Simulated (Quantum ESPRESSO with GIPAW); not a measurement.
# Chemical-shift anisotropy of ¹⁵N in Be₃N₂

Be₃N₂ in the hexagonal space group P6₃/mmc. GIPAW with PBEsol, as programmed for Quantum ESPRESSO, gave the shielding tensors, after the atoms had been relaxed in the given cell. The plot shows what one of the N sites, N(1), would give in a powder that doesn't spin, from the shielding tensor alone; couplings to other nuclei are left out, and 1.7 ppm of broadening is added. No reference line is used, so all values count from the isotropic shift.

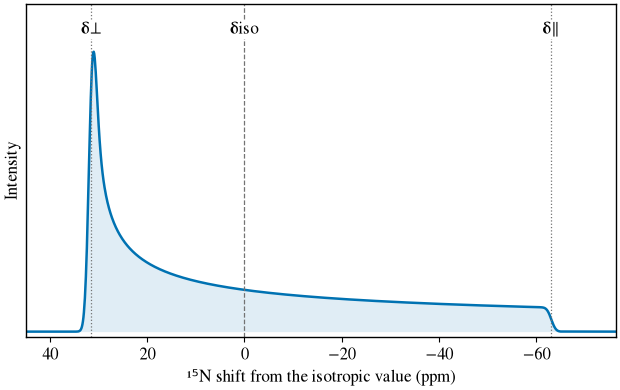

N(1) has five Be at 1.64 to 1.67 Å. Two of the three principal shifts coincide, so the pattern has one high edge at δ⊥ = 31.5 ppm, where the field lies across the unique axis, and runs out at δ∥ = −63.1 ppm, where it lies along it. Far more crystallites have the axis across the field than along it, which is why the edge at δ⊥ is the high one. The span is 94.6 ppm. Fast spinning at the magic angle would gather all this into one line at zero, the mean of the three. Whether Be₃N₂ takes this structure at room conditions isn't tested here.

Unless a measurement is named, the values are calculated.

Measured cost of this study's runs, whether or not they are used above (PBEsol, Be3N2, 10 atoms, k-mesh 9×9×3, cutoff 55 Ry), all on 4 MPI ranks of Arm Neoverse V2, shared host:

| program | run | wall time |
| --- | --- | --- |
| Quantum ESPRESSO's pw.x | SCF | 31 s |
| Quantum ESPRESSO's gipaw.x | NMR shieldings | 2.3 min |

Each time is that of one step. Some steps read the files of earlier runs, which need not all be listed here.

[This study's Quantum ESPRESSO runs used a patched development version (8.0dev).]
